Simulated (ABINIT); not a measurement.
# Mg2Ge (Fm-3m): G0W0 with ABINIT, start to end, part 3 of 3

How does a plane-wave GW calculation on Mg2Ge (Fm-3m) run from the first input to the gap?

ABINIT 10.8.3; PBE and many-body steps on it, plane waves. Known limits of the many-body steps: not at the basis limit; mesh may overstate the screening; no spin-orbit coupling; coarse k mesh.

So far. Step 4 (Empty states on the mesh, 4×4×4 mesh, 120 bands): On this mesh the gap is 0.135 eV. Step 5 (Screening, 4×4×4 mesh, 110 bands, screening to 119.7 eV): Local fields lower ε∞ by 11 %.

The database entry behind the starting cell differs from later determinations by our own check (0.1 to 0.3 % short, probably kX units), so it need not match the best structure at ambient conditions.

### 6. Self-energy, 4×4×4 mesh, 110 bands, screening to 119.7 eV

The self-energy is evaluated for the states that the input lists, and the levels follow from it, in one-shot runs by the linearised quasiparticle equation.

This step: G0W0 on PBE, plane waves, norm-conserving pseudopotentials.

The input, run.abi:

```
acell 3*1.0 Angstrom
rprim 
  -0.000000000000 3.189000000000 3.189000000000
  3.189000000000 -0.000000000000 3.189000000000
  3.189000000000 3.189000000000 -0.000000000000
ntypat 2
znucl 12 32
natom 3
typat 1 1 2
xred 
  0.250000000000 0.250000000000 0.250000000000
  0.750000000000 0.750000000000 0.750000000000
  0.000000000000 0.000000000000 0.000000000000
pp_dirpath "pseudos"
pseudos "Mg.upf, Ge.upf"
ecut 56
ngkpt 4 4 4
nshiftk 1
shiftk 0 0 0
kptopt 1
chksymbreak 0
istwfk *1
occopt 1
irdwfk 1
optdriver 4
nband 110
gwcalctyp 0
ecutsigx 56
symsigma 1
nkptgw 2
kptgw 
  0.0000000000 0.0000000000 0.0000000000
  0.5000000000 0.5000000000 0.0000000000
bdgw 
  19 25
  20 23
ecuteps 4.4
irdscr 1
ppmodel 1
indata_prefix "in"
outdata_prefix "out"
tmpdata_prefix "tmp"
```

Launch:

```
> OMP_NUM_THREADS=1 mpirun -n 4 abinit run.abi > log
```

Numbers of over 12 decimals in the logs are rounded to 6 here.

Log:

```text
.Version 10.8.3 of ABINIT. v10.8.2 released Aug 2026.

 Symmetries : space group Fm -3 m (#225); Bravais cF (face-center cubic)
[... echo of the input left out ...]
== DATASET  1 ==================================================================
-   mpi_nproc: 4, omp_nthreads: 1 (-1 if OMP is not activated)

--- !DatasetInfo
iteration_state: {dtset: 1, }
dimensions: {natom: 3, nkpt: 8, mband: 110, nsppol: 1, nspinor: 1, nspden: 1, mpw: 8801, }
cutoff_energies: {ecut:  56.0, pawecutdg:  -1.0, }
electrons: {nelect:   4.20000000E+01, charge:   0.00000000E+00, occopt:   1.00000000E+00, tsmear:   1.00000000E-02, }

 SIGMA: Calculation of the GW corrections

 Based on a program developped by R.W. Godby, V. Olevano, G. Onida, and L. Reining.
 Incorporated in ABINIT by V. Olevano, G.-M. Rignanese, and M. Torrent.
.Using double precision arithmetic ; gwpc =  8

[... cell and pseudopotentials left out ...]
--------------------------------------------------------------------------------

 ==== K-mesh for the wavefunctions ====
 Number of points in the irreducible wedge :     8
[... list of points left out ...]
 Together with 48 symmetry operations and time-reversal symmetry
 yields    64 points in the full Brillouin Zone.

 ==== Q-mesh for screening function ====
 Number of points in the irreducible wedge :     8
[... list of points left out ...]
 Together with 48 symmetry operations and time-reversal symmetry
 yields    64 points in the full Brillouin Zone.

 vcoul_init : cutoff-mode = AUXILIARY_FUNCTION
 q-points for optical limit:   1
     1)      0.000010    0.000020    0.000030
 setmesh: FFT mesh size selected  =    60x   60x   60
          total number of points  =       216000

 Number of electrons calculated from density =   42.0000; Expected =   42.0000
 average of density, n =  0.095953
 r_s =    1.3550
 omega_plasma =   29.8803 [eV]

 === KS Band Gaps ===
  >>>> For spin  1
   Minimum direct gap =   1.0453 [eV], located at k-point      :   0.0000  0.0000  0.0000
   Fundamental gap    =   0.1347 [eV], Top of valence bands at :   0.0000  0.0000  0.0000
                                       Bottom of conduction at :   0.5000  0.5000  0.0000
 SIGMA fundamental parameters:
 PLASMON POLE MODEL  1
 number of plane-waves for SigmaX                 8801
 number of plane-waves for SigmaC and W            181
 number of plane-waves for wavefunctions          8801
 number of bands                                   110
 number of independent spin polarizations            1
 number of spinorial components                      1
 number of k-points in IBZ                           8
 number of q-points in IBZ                           8
 number of symmetry operations                      48
 number of k-points in BZ                           64
 number of q-points in BZ                           64
 number of frequencies for dSigma/dE                 9
 frequency step for dSigma/dE [eV]                0.25
 number of omega for Sigma on real axis              0
 max omega for Sigma on real axis  [eV]           0.00
 zcut for avoiding poles [eV]                     0.10

 EPSILON^-1 parameters (SCR file):
 dimension of the eps^-1 matrix on file            181
 dimension of the eps^-1 matrix used               181
 number of plane-waves for wavefunctions          8801
 number of bands                                   110
 number of q-points in IBZ                           8
 number of frequencies                               2
 number of real frequencies                          1
 number of imag frequencies                          1

 matrix elements of self-energy operator (all in [eV])

 Perturbative Calculation

--- !SelfEnergy_ee
iteration_state: {dtset: 1, }
kpoint     : [   0.000,    0.000,    0.000, ]
spin       : 1
KS_gap     :    1.045
QP_gap     :    1.600
Delta_QP_KS:    0.554
data: !SigmaeeData |
     Band     E0 <VxcDFT>   SigX SigC(E0)      Z dSigC/dE  Sig(E)    E-E0       E
       19   4.964 -11.379 -12.605   0.752   0.776  -0.289 -11.747  -0.368   4.596
       20   4.964 -11.379 -12.605   0.752   0.776  -0.289 -11.747  -0.368   4.596
       21   4.964 -11.379 -12.605   0.752   0.776  -0.289 -11.747  -0.368   4.596
       22   6.009 -11.247  -7.331  -3.677   0.781  -0.280 -11.060   0.187   6.196
       23   7.774  -9.833  -5.688  -3.985   0.775  -0.291  -9.709   0.124   7.898
       24   7.774  -9.833  -5.688  -3.985   0.775  -0.291  -9.709   0.124   7.898
       25   7.774  -9.833  -5.688  -3.985   0.775  -0.291  -9.709   0.124   7.898

--- !SelfEnergy_ee
iteration_state: {dtset: 1, }
kpoint     : [   0.500,    0.500,    0.000, ]
spin       : 1
KS_gap     :    2.156
QP_gap     :    2.538
Delta_QP_KS:    0.382
data: !SigmaeeData |
     Band     E0 <VxcDFT>   SigX SigC(E0)      Z dSigC/dE  Sig(E)    E-E0       E
       20   2.942 -10.548 -12.606   1.429   0.764  -0.309 -11.028  -0.480   2.462
       21   2.942 -10.548 -12.606   1.429   0.764  -0.309 -11.028  -0.480   2.462
       22   5.099  -8.133  -4.808  -3.450   0.789  -0.267  -8.232  -0.098   5.000
       23   5.507  -9.743  -6.202  -3.517   0.783  -0.278  -9.724   0.019   5.526

== END DATASET(S) ==============================================================
================================================================================

 -outvars: echo values of variables after computation  --------
           etotal      0.0000000000E+00
            nband         110
             nkpt           8
          spgroup         225
 [... the other variables as echoed above ...]

 Calculation completed.
```

Wall time 7.4 s (4 MPI ranks of AMD EPYC 9R45, shared host); peak memory 1.8 GiB.

Numbers from this step:

```yaml
g0w0_gap_on_the_points_computed: 0.4040 eV
starting_gap_on_the_mesh: 0.1350 eV
k_of_the_valence_top: 0, 0, 0
k_of_the_conduction_bottom: 0.5, 0.5, 0
z_at_the_valence_top: 0.776
z_at_the_conduction_bottom: 0.789
least_direct_g0w0_gap_on_the_computed_points: 1.600 eV
```

The gap on the mesh goes from 0.13 eV to 0.40 eV, a correction of +0.27 eV.

Limits: finite bands, cutoff and mesh; no spin-orbit coupling; coarse k mesh. v1 is the top filled band, c1 the lowest empty one. The levels before and after the correction (eV, zero at the valence-band top of each column):

|  | conduction bottom | valence top |
| --- | --- | --- |
| Kohn-Sham | 0.13 | 0.00 |
| G0W0 | 0.40 | 0.00 |

|  | level | energy (eV) |
| --- | --- | --- |
| Kohn-Sham | Γ v3-v1 | 0.000 |
| Kohn-Sham | Γ c1 | 1.045 |
| Kohn-Sham | Γ c2-c4 | 2.811 |
| Kohn-Sham | (0.5 0.5 0) v2-v1 | -2.022 |
| Kohn-Sham | (0.5 0.5 0) c1 | 0.135 |
| Kohn-Sham | (0.5 0.5 0) c2 | 0.543 |
| G0W0 | Γ v3-v1 | 0.000 |
| G0W0 | Γ c1 | 1.600 |
| G0W0 | Γ c2-c4 | 3.302 |
| G0W0 | (0.5 0.5 0) v2-v1 | -2.134 |
| G0W0 | (0.5 0.5 0) c1 | 0.404 |
| G0W0 | (0.5 0.5 0) c2 | 0.930 |

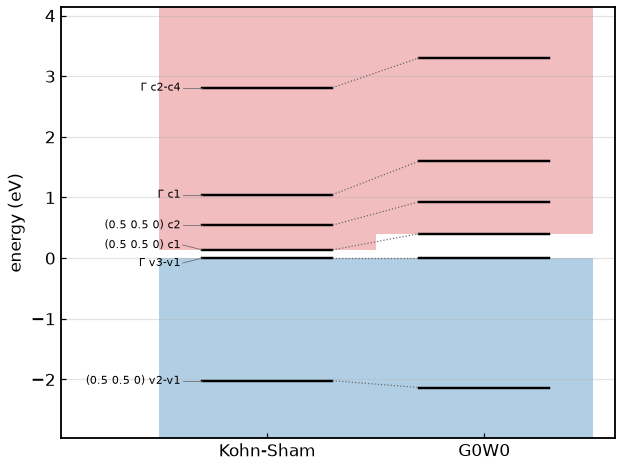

Levels before and after the correction. Shaded: valence and conduction bands.

### 7. Where the time went

Times are wall times on 4 MPI ranks of AMD EPYC 9R45, shared host, good to a factor of about two.

| step | time | share | memory (GiB) |
| --- | --- | --- | --- |
| ground state | 21 s | 15 % | 0.6 |
| bands along the symmetry lines | 27 s | 20 % | 0.55 |
| empty states on the mesh | 34 s | 25 % | 0.53 |
| screening | 47 s | 34 % | 2.1 |
| self-energy | 7.4 s | 5 % | 1.8 |

### 8. Outcome

- PBE gap: 0.13 eV, indirect
- G0W0 gap on the mesh: 0.40 eV
- GW settings: 4×4×4 mesh, 110 bands, screening to 119.7 eV, Godby-Needs plasmon pole
- known limits: not at the basis limit; mesh may overstate the screening; no spin-orbit coupling; coarse k mesh

In words: G0W0 moves the gap on the mesh from 0.13 eV to 0.40 eV (+0.27 eV), with Z of 0.78 and 0.79 at the edges. Local fields lower the RPA ε∞ on this mesh from 41.96 to 37.33. Only 2 of the mesh's irreducible points were corrected, so a valley elsewhere could overtake. Bands and cutoff are finite, so the gap is not at the basis limit. The miss can reach some tenths of an eV and take either sign; the mesh is an error of its own. In the G0W0 run levels were corrected at 2 k points alone, so a gap called «on the mesh» is the least over those, and an edge elsewhere would be missed. The 4×4×4 mesh is coarse for this cell, which bears on the long-range parts of exchange and screening. The RPA ε∞ on this mesh reaches over 25; with a narrow direct gap a coarse mesh can overstate it, and the correction is then too small. The many-body steps are scalar-relativistic: spin-orbit coupling is not in them.

[Paths, hosts, dates, memory and timing lines, banners, echoed tables and standing remarks are left out of the program output.]

[Logs are printed without paths, hosts, clocks, repeated set-up lines and the standing remarks that a program may print on its own settings, such as how far it seeks lower states.]

[Runs of the session that timed out or met a known fault of the program may be left out.]

[Hosts, paths, dates, database ids (printed as entryN), source tags and the programs' standing remarks are cut or masked in the printed files.]

[G0W0 gaps are taken among the corrected bands and points alone; a level outside them can change the order at an edge.]

[Where the unnamed code stands beside ABINIT at settings called matched, ABINIT's density can come from a denser mesh and the files from another edition; pairs whose starting gaps differed by over 0.03 eV were left out, so agreement reads better than it is.]
